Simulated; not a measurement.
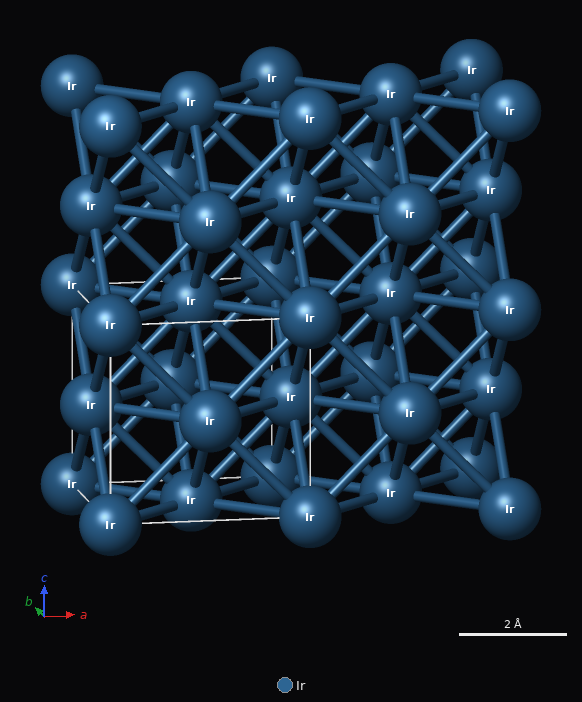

Figure 1. The input geometry (ball-and-stick view of the cell 4 times as large as that of the calculation, set on its symmetry axes, repeated 2 × 1 × 2, seen slightly off an axis).

Geometry relaxation, with input and output: Ir

Ir (1 atom in the cell), computed with DFT PBEsol, scalar-relativistic, plane waves, PAW, no spin polarisation.

The structure derives from an entry of the Crystallography Open Database. It belongs to a series of runs on one base structure; here: the second end member.

The program's output:
```
Engine: dft, x86_64-unknown-linux-gnu
Pseudopotentials: kind: paw
Pseudopotential: Ir, paw, valence charge 17, recommended cutoff 420 eV (normal), Ir.paw
Functional definition: PBEsol
  exchange = pbesol_x
  correlation = pbesol_c
Crystal: 1 atoms, lattice volume = 13.740 Å³
Basis set: ecut = 420 eV, 283 PW (Γ), exchange–correlation on 36×36×36 points (8 copies of the dense FFT grid, shifted against one another)
Bands: 13, of which v1, the nominal top of the filled ones, is band 9 counted from 1 (8 counted from 0)
Symmetry: 48 space group operations
Space group: Fm-3m (ITA 225), of the structure as read, at distance tolerance 2.4e-5 Å
k-points: 29 of 512
Non-local potential: Ir, projectors of the file, l = 0: 3, l = 1: 2, l = 2: 2, l = 3: 1
PAW form: soft (Blöchl's): semilocal exchange-correlation on the pseudo side does not see the compensation charge
PAW frozen core: Ir, regenerated for the run's functional, and the local potential with it (the file was generated under x = pbe(κ = 0.804, μ = 0.2195149727645171), c = pbe(β = 0.06672455060314922))
PAW one-centre angular grid: Ir, 590 points (default); XC on 64 Gauss nodes
Initial density: superposition of atomic densities (neutral atoms: chi_scale 0, normalization atom), corrected by the library's trained network
Initial wavefunctions: pseudopotential atomic-orbital guess
Functional: x = pbesol(κ = 0.804, μ = 0.12345679012345678), c = pbesol(β = 0.046)
SCF iter   1: F=—  HF=-11798.948856 eV  |F-HF|=—  |Δ(HF+E_count)|=         —  Δρ=7.03e-3  dr2=1.77e-3  ethr=1.77e-3  ⟨swp⟩=5.0  Hψ=1892  notcnv=0
preconditioner: auto → none  [metal: Δε(μ)=0.068 eV  Ē_g=14.550 eV  σ=0.100 eV  W_gap=0.37  n_scr=0 (ndim 8)  ℏωp=30.1 eV  f_vac=0.000  D(μ)=1.74/eV (n_scr^D=26)]
SCF iter   2: F=—  HF=-11798.948662 eV  |F-HF|=—  |Δ(HF+E_count)|=   1.94e-4  Δρ=3.08e-3  dr2=1.95e-4  ethr=1.04e-5  ⟨swp⟩=2.2  Hψ=742  notcnv=0
SCF iter   3: F=—  HF=-11798.948751 eV  |F-HF|=—  |Δ(HF+E_count)|=   8.91e-5  Δρ=9.62e-4  dr2=1.96e-5  ethr=1.15e-6  ⟨swp⟩=1.2  Hψ=399  notcnv=0
SCF iter   4: F=—  HF=-11798.948764 eV  |F-HF|=—  |Δ(HF+E_count)|=   1.33e-5  Δρ=8.03e-5  dr2=2.11e-7  ethr=1.16e-7  ⟨swp⟩=2.2  Hψ=496  notcnv=0
iter 5 did not close the SCF: its close was put off for the readings that it lacked (scf_convergence_deferred on its scf_iter line)
SCF iter   5: F=-11798.948764 eV  HF=-11798.948764 eV  |F-HF|=5.58e-9  |Δ(HF+E_count)|=   1.61e-7  Δρ=9.05e-6  dr2=7.83e-9  ethr=1.24e-9  ⟨swp⟩=2.6  Hψ=587  notcnv=0
SCF iter   6: F=-11798.948764 eV  HF=-11798.948764 eV  |F-HF|=2.13e-10  |Δ(HF+E_count)|=   2.64e-9  Δρ=2.24e-6  dr2=3.37e-10  ethr=4.61e-11  ⟨swp⟩=3.0  Hψ=1241  notcnv=0
SCF 1 converged in 6 iterations: F = -11798.948764 eV  dr2 = 3.37e-10
  greatest PAW one-centre occupation: 1.000 electrons in one spin orbital (limit 2), on the Ir atom at site 0 (counted from 0), in its partial waves of l = 0
relax step   1: F+E_penalty+E_count = -11798.94876445 eV  Δ(F+E_penalty+E_count) = +0.000e0 eV  max|allowed force component| = 0.000e0 eV/Å  Δτ_max = 0.0000 Å  P = +10.652 GPa  Ω = 13.740 Å³  (6 SCF iters, dr2 threshold 1.00e-7 eV, accepted)
Crystal: 1 atoms, lattice volume = 14.719 Å³
Initial density: handed on by an earlier stage of this run
Initial wavefunctions: those handed on with the density
iter 1 solved again at ethr=4.64e-6 eV; its pass at ethr=3.10e-3 eV (dr2=7.88e-4 eV) is discarded
SCF iter   1: F=—  HF=-11798.930640 eV  |F-HF|=—  |Δ(HF+E_count)|=         —  Δρ=3.26e-3  dr2=8.09e-4  ethr=4.64e-6  ⟨swp⟩=1.2  Hψ=2724  notcnv=0
preconditioner: auto → none  [metal: Δε(μ)=0.059 eV  Ē_g=13.732 eV  σ=0.100 eV  W_gap=0.32  n_scr=0 (ndim 8)  ℏωp=29.0 eV  f_vac=0.000  D(μ)=1.92/eV (n_scr^D=26)]
SCF iter   2: F=—  HF=-11798.930612 eV  |F-HF|=—  |Δ(HF+E_count)|=   2.78e-5  Δρ=1.43e-3  dr2=7.54e-5  ethr=4.64e-6  ⟨swp⟩=2.1  Hψ=495  notcnv=0
SCF iter   3: F=—  HF=-11798.930651 eV  |F-HF|=—  |Δ(HF+E_count)|=   3.92e-5  Δρ=5.56e-4  dr2=1.19e-5  ethr=4.44e-7  ⟨swp⟩=1.8  Hψ=531  notcnv=0
SCF iter   4: F=-11798.930661 eV  HF=-11798.930661 eV  |F-HF|=6.14e-9  |Δ(HF+E_count)|=   1.03e-5  Δρ=2.54e-5  dr2=3.56e-8  ethr=5.88e-10  ⟨swp⟩=4.3  Hψ=1642  notcnv=0
SCF 2 converged in 4 iterations: F = -11798.930661 eV  dr2 = 3.56e-8
relax step   2: F+E_penalty+E_count = -11798.93066138 eV  Δ(F+E_penalty+E_count) = +1.810e-2 eV  max|allowed force component| = 0.000e0 eV/Å  Δτ_max = 0.0000 Å  P = -14.675 GPa  Ω = 14.719 Å³  energy of the carried Pulay correction = -4.453e-4 eV  (4 SCF iters, dr2 threshold 1.00e-7 eV, rejected (line search))
Crystal: 1 atoms, lattice volume = 14.136 Å³
iter 1 solved again at ethr=2.49e-6 eV; its pass at ethr=3.10e-3 eV (dr2=4.23e-4 eV) is discarded
SCF iter   1: F=—  HF=-11798.960272 eV  |F-HF|=—  |Δ(HF+E_count)|=         —  Δρ=1.97e-3  dr2=2.94e-4  ethr=2.49e-6  ⟨swp⟩=1.3  Hψ=2502  notcnv=0
preconditioner: auto → none  [metal: Δε(μ)=0.063 eV  Ē_g=14.206 eV  σ=0.100 eV  W_gap=0.34  n_scr=0 (ndim 8)  ℏωp=29.6 eV  f_vac=0.000  D(μ)=1.83/eV (n_scr^D=26)]
SCF iter   2: F=—  HF=-11798.960241 eV  |F-HF|=—  |Δ(HF+E_count)|=   3.16e-5  Δρ=8.28e-4  dr2=2.34e-5  ethr=1.73e-6  ⟨swp⟩=2.0  Hψ=491  notcnv=0
SCF iter   3: F=—  HF=-11798.960252 eV  |F-HF|=—  |Δ(HF+E_count)|=   1.10e-5  Δρ=3.27e-4  dr2=3.73e-6  ethr=1.38e-7  ⟨swp⟩=1.1  Hψ=413  notcnv=0
SCF iter   4: F=—  HF=-11798.960253 eV  |F-HF|=—  |Δ(HF+E_count)|=   1.33e-6  Δρ=1.38e-5  dr2=1.23e-8  ethr=2.20e-8  ⟨swp⟩=1.3  Hψ=399  notcnv=0
SCF iter   5: F=—  HF=-11798.960259 eV  |F-HF|=—  |Δ(HF+E_count)|=   6.02e-6  Δρ=1.82e-6  dr2=2.70e-10  ethr=5.88e-12  ⟨swp⟩=4.7  Hψ=1298  notcnv=0
SCF iter   6: F=-11798.960259 eV  HF=-11798.960259 eV  |F-HF|=0.00e0  |Δ(HF+E_count)|=  9.28e-11  Δρ=1.75e-7  dr2=8.16e-13  ethr=1.59e-12  ⟨swp⟩=1.9  Hψ=1201  notcnv=0
SCF 3 converged in 6 iterations: F = -11798.960259 eV  dr2 = 8.16e-13
relax step   3: F+E_penalty+E_count = -11798.96025922 eV  Δ(F+E_penalty+E_count) = -1.149e-2 eV  max|allowed force component| = 0.000e0 eV/Å  Δτ_max = 0.0000 Å  P = -0.863 GPa  Ω = 14.136 Å³  energy of the carried Pulay correction = -1.836e-4 eV  (6 SCF iters, accepted)
Crystal: 1 atoms, lattice volume = 14.105 Å³
iter 1 solved again at ethr=3.47e-9 eV; its pass at ethr=3.10e-3 eV (dr2=5.90e-7 eV) is discarded
SCF iter   1: F=—  HF=-11798.960359 eV  |F-HF|=—  |Δ(HF+E_count)|=         —  Δρ=1.01e-4  dr2=6.93e-7  ethr=3.47e-9  ⟨swp⟩=2.4  Hψ=2468  notcnv=0
preconditioner: auto → none  [metal: Δε(μ)=0.063 eV  Ē_g=14.234 eV  σ=0.100 eV  W_gap=0.34  n_scr=0 (ndim 8)  ℏωp=29.7 eV  f_vac=0.000  D(μ)=1.82/eV (n_scr^D=26)]
SCF iter   2: F=-11798.960360 eV  HF=-11798.960359 eV  |F-HF|=5.13e-8  |Δ(HF+E_count)|=   3.72e-7  Δρ=4.45e-5  dr2=6.71e-8  ethr=5.88e-10  ⟨swp⟩=2.2  Hψ=1253  notcnv=0
SCF 4 converged in 2 iterations: F = -11798.960360 eV  dr2 = 6.71e-8
relax step   4: F+E_penalty+E_count = -11798.96035952 eV  Δ(F+E_penalty+E_count) = -1.003e-4 eV  max|allowed force component| = 0.000e0 eV/Å  Δτ_max = 0.0000 Å  P = -0.043 GPa  Ω = 14.105 Å³  energy of the carried Pulay correction = -1.697e-4 eV  (2 SCF iters, dr2 threshold 1.00e-7 eV, accepted)
Basis set: ecut = 420 eV, 283 PW (Γ), exchange–correlation on 40×40×40 points (8 copies of the dense FFT grid, shifted against one another)
Initial wavefunctions: pseudopotential atomic-orbital guess (no wavefunctions were taken with the density)
iter 1 solved again at ethr=6.05e-8 eV; its pass at ethr=3.10e-3 eV (dr2=1.03e-5 eV) is discarded
SCF iter   1: F=—  HF=-11798.960504 eV  |F-HF|=—  |Δ(HF+E_count)|=         —  Δρ=3.05e-4  dr2=3.80e-7  ethr=6.05e-8  ⟨swp⟩=3.0  Hψ=2875  notcnv=0
SCF iter   2: F=—  HF=-11798.960506 eV  |F-HF|=—  |Δ(HF+E_count)|=   2.36e-6  Δρ=1.52e-4  dr2=9.42e-8  ethr=2.24e-9  ⟨swp⟩=1.1  Hψ=379  notcnv=0
SCF iter   3: F=—  HF=-11798.960508 eV  |F-HF|=—  |Δ(HF+E_count)|=   1.13e-6  Δρ=5.96e-6  dr2=4.52e-9  ethr=5.54e-10  ⟨swp⟩=1.0  Hψ=377  notcnv=0
SCF iter   4: F=-11798.960508 eV  HF=-11798.960508 eV  |F-HF|=7.28e-12  |Δ(HF+E_count)|=   1.70e-9  Δρ=6.98e-7  dr2=1.46e-11  ethr=5.88e-12  ⟨swp⟩=4.0  Hψ=1187  notcnv=0
SCF 5 converged in 4 iterations: F = -11798.960508 eV  dr2 = 1.46e-11
relax step   5: F+E_penalty+E_count = -11798.96050750 eV  Δ(F+E_penalty+E_count) = -1.480e-4 eV  max|allowed force component| = 0.000e0 eV/Å  Δτ_max = 0.0000 Å  P = -0.068 GPa  Ω = 14.105 Å³  stress off target by 6.78e-2 GPa  SCF on the basis re-selected at this cell (its energy is not comparable with the rows above)  (4 SCF iters)
```

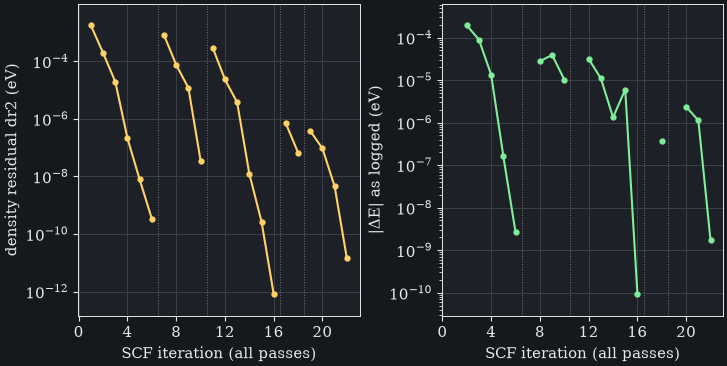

Figure 2. Convergence of the self-consistent field: density residual dr2 and size of the energy change against the SCF iteration. The dotted lines part the SCF passes of the relaxation: geometry steps, rejected trials and re-solves on a re-selected basis. The 5 passes take 2 to 6 iterations each, 22 in all.

```
basis re-selected at this cell: Δ(F+E_penalty+E_count) = -1.480e-4 eV, ΔP = -0.024 GPa vs the last step (what re-selecting the basis moved, of the pressure what is left beyond the Pulay correction that the steps carried, after the strain that the cell walked since its last selection, with what the two solves' SCF thresholds leave and, on support functions, any second-order correction that the steps lacked; it is no measure of the basis error at this ecutwfc). The dense FFT grid was sized anew with the basis: this SCF ran on 20×20×20 points, the steps before it on 18×18×18, so part of this shift can come from that change (see relax.cell in the input reference). This SCF's stress stands 6.78e-2 GPa from its target on what of the cell is left free (relax.cell.stress_tol is 5.00e-1 GPa) and its largest allowed force component is 0.00e0 eV/Å (relax.f_tol is 5.00e-2 eV/Å): within both
SCF converged after 4 iterations
Free energy (F): -11798.960508 eV
Harris-Foulkes:  -11798.960508 eV  (|F-HF|=7.28e-12)
Internal energy: -11798.951407 eV  (E = F + TS)
E sigma→0 (E₀):  -11798.955957 eV
Entropy (-TS):   -0.009101 eV (-9.101 meV/atom)
Fermi energy:    25.804495 eV
--- Per-component energies (eV) ---
  E_band       = -83.882925
  E_kinetic    = 623.448371
  E_local      = -1062.829286  (includes V_loc(G=0)·N_el)
  E_nonlocal   = 75.838604
  E_hartree    = 407.010417
  E_xc         = -266.612571
  E_vxc        = -299.844573  (∫ρ·V_xc dr)
  E_paw        = -9088.738111  (= ΣΔE_a)
  E_vpaw       = -234.516909  (= ΣTr[D̂ρ^β])
  E_aug_tail   = 0.000053  (compensation charges beyond the density's cutoff)
  E_ewald      = -2487.334167
  E_core_change = 0.265285  (= ΣΔE_core)
  E_smearing   = -0.009101  (= −TS)
  E_closure    = 0.000000  (closes the sum)
  Σ components = -11798.960508   (vs F -11798.960508, Δ=0.00e0)
--- Forces (eV/Å), atoms counted from 1 ---
  atom   1  Ir    -0.00000000     0.00000000     0.00000000
  max |Σ_I F_I| component: 9.86e-32 eV/Å
--- Stress (GPa, compression-positive) ---
       -0.067783      -0.000000      -0.000000
       -0.000000      -0.067783       0.000000
       -0.000000      -0.000000      -0.067783
  P = ⅓ Tr σ = -0.0678 GPa (-0.678 kbar)
--- Band table (eV; the first three rows and the last of 29) ---
  k-point 0: bands = ["-67.1445", "-23.5918", "-23.5918", "-23.5918", "14.5365", "21.8265", "21.8265", "21.8265", "24.5715", "24.5715", "39.2937", "44.8340", "44.8340"]
  k-point 1: bands = ["-67.1348", "-23.7134", "-23.6085", "-23.6085", "15.2149", "21.4993", "22.0919", "22.0919", "24.4231", "24.4231", "40.4123", "42.4994", "45.9756"]
  k-point 2: bands = ["-67.1111", "-24.0008", "-23.6485", "-23.6485", "16.7602", "21.3021", "22.2777", "22.2777", "24.7394", "24.7394", "39.1739", "41.9979", "48.8965"]
  k-point 28: bands = ["-67.0553", "-24.1216", "-24.1216", "-23.8968", "19.4451", "20.8234", "20.8234", "23.9345", "27.2581", "33.8808", "34.7683", "34.7683", "39.0759"]
--- Relaxed structure (4 steps of the walk, 3 accepted, 1 SCFs on fresh bases) ---
  F+E_penalty+E_count = -11798.96050750 eV   max|allowed force component| = 0.000e0 eV/Å   (the final SCF, on the basis selected at the relaxed cell)
  cell:  # Å, volume = 14.1051 Å³
    - [-1.5286116098686772e-34, 1.9177049578135743, 1.9177049578135743]
    - [1.9177049578135743, -1.477657889539721e-33, 1.9177049578135743]
    - [1.9177049578135743, 1.9177049578135743, -8.152595252632943e-34]
  atoms:
    - { symbol: Ir, position: [0.0, 0.0, 0.0] }
```

Trajectory as extended XYZ (Å, eV, eV/Å), 5 frames, from step=1 to step=5:
```
1
Lattice="0.0000 1.9010 1.9010 1.9010 0.0000 1.9010 1.9010 1.9010 0.0000" Properties=species:S:1:pos:R:3:forces:R:3 step=1 energy=-11798.94876 pressure_GPa=10.65
Ir    0.0000    0.0000    0.0000    0.0000   0.0000   0.0000
1
Lattice="0.0000 1.9451 1.9451 1.9451 0.0000 1.9451 1.9451 1.9451 0.0000" Properties=species:S:1:pos:R:3:forces:R:3 step=2 energy=-11798.93066 pressure_GPa=-14.68 accepted=F
Ir    0.0000    0.0000    0.0000    0.0000   0.0000   0.0000
1
Lattice="0.0000 1.9191 1.9191 1.9191 0.0000 1.9191 1.9191 1.9191 0.0000" Properties=species:S:1:pos:R:3:forces:R:3 step=3 energy=-11798.96026 pressure_GPa=-0.86
Ir    0.0000    0.0000    0.0000    0.0000   0.0000   0.0000
1
Lattice="0.0000 1.9177 1.9177 1.9177 0.0000 1.9177 1.9177 1.9177 0.0000" Properties=species:S:1:pos:R:3:forces:R:3 step=4 energy=-11798.96036 pressure_GPa=-0.04
Ir    0.0000    0.0000    0.0000    0.0000   0.0000   0.0000
1
Lattice="0.0000 1.9177 1.9177 1.9177 0.0000 1.9177 1.9177 1.9177 0.0000" Properties=species:S:1:pos:R:3:forces:R:3 step=5 energy=-11798.96051 pressure_GPa=-0.07
Ir    0.0000    0.0000    0.0000    0.0000   0.0000   0.0000
```

The run was set up as follows.

The input:
```yaml
crystal:
  lattice:
    - [0.0, 1.9010231718, 1.9010231718]
    - [1.9010231718, 0.0, 1.9010231718]
    - [1.9010231718, 1.9010231718, 0.0]
  atoms:
    - { symbol: Ir, position: [0.0, 0.0, 0.0] }
basis:
  ecutwfc: 420
kpoints:
  mp_grid: { grid: [8, 8, 8] }
hamiltonian:
  xc: pbesol
scf:
  occupations: { method: gaussian, width: 0.1 }
output:
  forces: true
  stress: true
  eigenvalues: true
relax:
  adjacent_minimum: "off"
  f_tol: 0.05
  max_steps: 80
  cell: { stress_tol: 0.5 }
```

Run as:
```bash
dft run input.yaml --threads 2 --pin off --max-ram 5120MiB --backend cpu --events-out ev --progress --plain --runs-dir out
```

Summary:

- outcome: converged
- space group (tolerance 0.01 Å): Fm-3m (225)
- electrons treated: 17
- free energy: −11798.9605 eV
- Fermi energy: 25.804 eV
- gap on the k-point mesh: none (metallic)
- pressure: −0.07 GPa
- final volume: 14.11 Å³
- largest force (length of the vector) at the end: under 0.001 eV/Å
- final cell: a = 2.712 Å, b = 2.712 Å, c = 2.712 Å, α = 60.00°, β = 60.00°, γ = 60.00°
- hardware: 2 threads of Intel Xeon (Sapphire Rapids), 32 GiB of memory available, shared host
- wall time: 1.5 s (CPU time 2.4 s)
- peak memory: 0.34 GiB

Notes:

Spin–orbit coupling is left out, which matters for Ir.
